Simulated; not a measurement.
# Single-point calculation, with input and output: SnH2SeClF (charge −1)

SnH2SeClF, charge −1, multiplicity 2, computed with UKS wB97M-V/def2-SVP.

The geometry comes from this level: PBE0-D4/def2-TZVP. Figures and captions count atoms from 1; the log counts them from 0 in places.

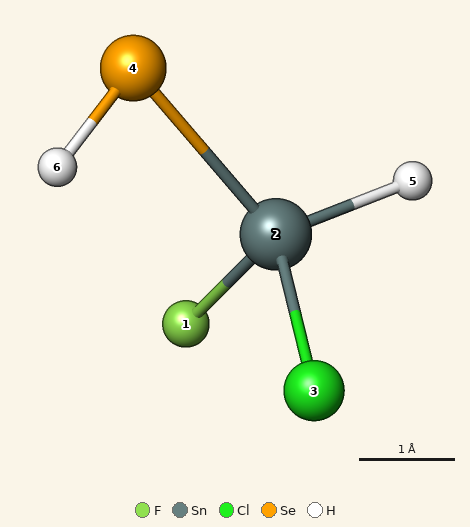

Fig. 1: The input geometry (ball-and-stick view, seen at a tilt; atoms are numbered from 1 in the order of the input). Sticks mark near contacts. Bond lengths as drawn: Cl–Sn 2.31 Å, F–Sn 1.91 Å, H–Se 1.47 Å, H–Sn 1.70 Å and Se–Sn 2.49 Å.

### Input file
```yaml
crystal:
  periodic: [false, false, false]
  atoms:
    - {symbol: F, position_ang: [-0.849142, 0.168139, -1.854341]}
    - {symbol: Sn, position_ang: [0.009109, 0.559562, -0.191172]}
    - {symbol: Cl, position_ang: [2.212382, 0.015882, -0.614942]}
    - {symbol: Se, position_ang: [-0.927042, -0.943939, 1.565458]}
    - {symbol: H, position_ang: [-0.182139, 2.221621, 0.083078]}
    - {symbol: H, position_ang: [-0.221069, -2.085265, 0.965619]}
basis:
  gaussian: {orbitals: def2-SVP}
total_charge: -1
magnetization: {spin_polarized: true, initial_magnetization: 1}
hamiltonian: {xc: {name: wB97M-V}, pseudopotentials: {relativity: none}}
output: {forces: true}
```

Launch command:
```bash
dft run in.yaml --threads 4 --pin off --events-out ev --progress --plain --max-ram 10444MiB
```

### The program's output
```
Functional definition: wB97M-V
  name "wB97M-V"
  cite "Mardirossian & Head-Gordon, J. Chem. Phys. 144, 214110 (2016) doi:10.1063/1.4952647"
  cite "Becke, J. Chem. Phys. 107, 8554 (1997) doi:10.1063/1.475007"
  cite "Vydrov & Van Voorhis, J. Chem. Phys. 133, 244103 (2010) doi:10.1063/1.3521275"
  # Of w^i u^j: cxij and so on, Table III.
  parameter omega = 0.3/bohr
  parameter cx = 0.15
  parameter cx01 = 1.007
  parameter cx10 = 0.259
  parameter css00 = 0.443
  parameter css04 = -1.437
  parameter css10 = -4.535
  parameter css20 = -3.390
  parameter css43 = 4.278
  parameter cos00 = 1.000
  parameter cos10 = 1.358
  parameter cos20 = 2.924
  parameter cos21 = -8.812
  parameter cos60 = -1.390
  parameter cos61 = 9.142
  parameter b = 6.0
  parameter c = 0.01
  gx(w, u) = 1 - cx + cx01*u + cx10*w
  gss(w, u) = css00 + css04*u^4 + css10*w + css20*w^2 + css43*w^4*u^3
  gos(w, u) = cos00 + cos10*w + (cos20 + cos21*u)*w^2 + (cos60 + cos61*u)*w^6
  exchange = spin_sum(e_x_unif_sr(omega)*gx(b97_w, b97_u_x)) + cx*exact_x_sr(omega) + exact_x_lr(omega)
  correlation = spin_sum(e_c_pw_mod_same_spin*gss(b97_w, b97_u_same))
      + integral(e_c_pw_mod_opposite_spin*gos(b97_w_opposite, b97_u_opposite)) + vv10(b, c)
1037 factors; integrals over basis functions are off by at most 6.8e-4 eV
227 factors; integrals over basis functions are off by at most 7.4e-6 eV
mean field evaluation 1: about -86433.8486 eV, gradient 1.3e1 eV
mean field evaluation 2: about -86434.4379 eV, gradient 1.0e1 eV
mean field evaluation 4: about -86434.8421 eV, gradient 7.9e-1 eV
mean field evaluation 8: about -86434.8920 eV, gradient 1.4e-1 eV
mean field evaluation 16: about -86434.8942 eV, gradient 1.4e-2 eV
mean field evaluation 32: about -86434.1105 eV, gradient 4.3e0 eV
mean field -86434.89418800 eV, -3176.4237737335 hartree, gradient 5.3e-5 eV, S^2 0.754707; 4 other end points of the search recorded, 0 dependent functions left out
the calculation of the forces begins
reference -86434.89423120 eV, -3176.4237753210 hartree; 43, 42 occupied and 57, 58 virtual orbitals, 1037 factors
Total energy: -86434.89423120 eV, -3176.4237753210 hartree
Atom 0 at    -0.849142     0.168139    -1.854341 Å, force    -1.214134    -0.067730    -2.297116 eV/Å
Atom 1 at     0.009109     0.559562    -0.191172 Å, force    -0.166137     0.330625     0.411209 eV/Å
Atom 2 at     2.212382     0.015882    -0.614942 Å, force     3.384026    -0.466261    -0.839768 eV/Å
Atom 3 at    -0.927042    -0.943939     1.565458 Å, force    -1.677093    -1.948445     2.707521 eV/Å
Atom 4 at    -0.182139     2.221621     0.083078 Å, force    -0.368652     1.889784     0.109587 eV/Å
Atom 5 at    -0.221069    -2.085265     0.965619 Å, force     0.041990     0.262027    -0.091432 eV/Å
Dipole moment:    -0.115820     0.095785     0.275252 e Å
```

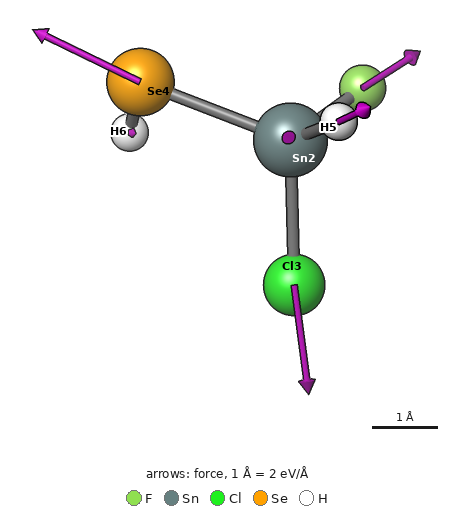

Fig. 2: Forces on the atoms as pink arrows (ball-and-stick view, seen at a tilt; atoms are numbered from 1 in the order of the input). The largest act on Se4 (3.73 eV/Å); Cl3 (3.52 eV/Å); F1 (2.60 eV/Å); H5 (1.93 eV/Å). The geometry is not a stationary point of this energy.

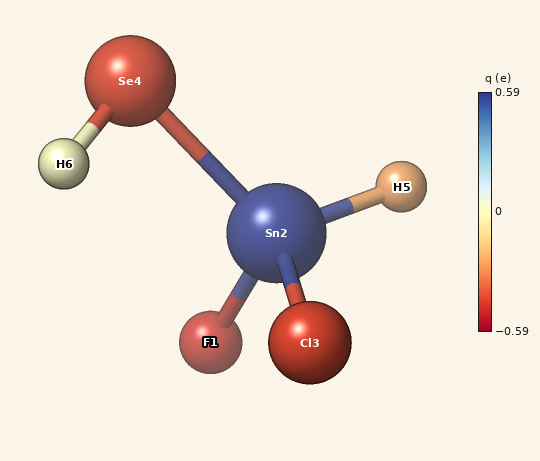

Fig. 3: Mulliken charges, as the colour of each atom (ball-and-stick view, seen at a tilt; atoms are numbered from 1 in the order of the input; Mulliken charges depend strongly on the basis). By element: F −0.48, Sn +0.57, Cl −0.42, Se −0.42 and H −0.25 to +0.01 e.

### Key numbers

```csv
quantity,value
outcome,converged
total energy,−86434.8942 eV
⟨S²⟩,0.755
SCF solution under orbital rotations,stable
largest force (length of the vector),3.734 eV/Å
hardware,"4 threads of Arm Neoverse V1, 23 GiB of memory available, shared host"
wall time,19 s (CPU time 71 s)
peak memory,0.58 GiB
```
